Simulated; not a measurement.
# Quasi-harmonic free energies of ZrS₂

ZrS₂ (space group P3̄m1, No. 164). Phonons at six volumes (PBEsol) give the vibrational free energy that is added to the static energy. Triangles mark the minima; the curves are shifted so that they don't overlap.

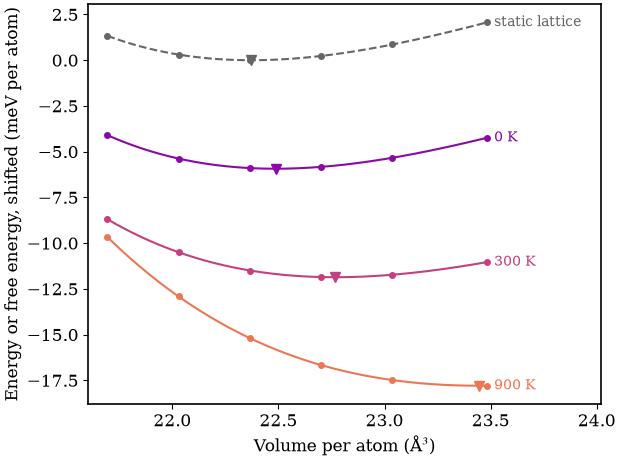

Zero-point vibrations alone move the best volume from 22.37 to 22.49 Å³ per atom, by 0.52 %. At 900 K the minimum lies at 23.44 Å³, 4.2 % above that at 0 K. Where phonons soften on expansion, a larger volume gains entropy, and with temperature that outweighs the elastic cost.

Its layers are held together partly by dispersion forces, which PBEsol leaves out, so spacings and soft modes between them are uncertain.

Values given without a source come from calculations.

The run (DFPT phonons, PBEsol, ZrS2, 3 atoms, k-mesh 9×9×6, cutoff 420 eV, q-mesh 3×3×2) took 11 s on 1 × NVIDIA GB200 (shared by up to 2 runs) with 18 threads of Arm Neoverse V2, shared host.
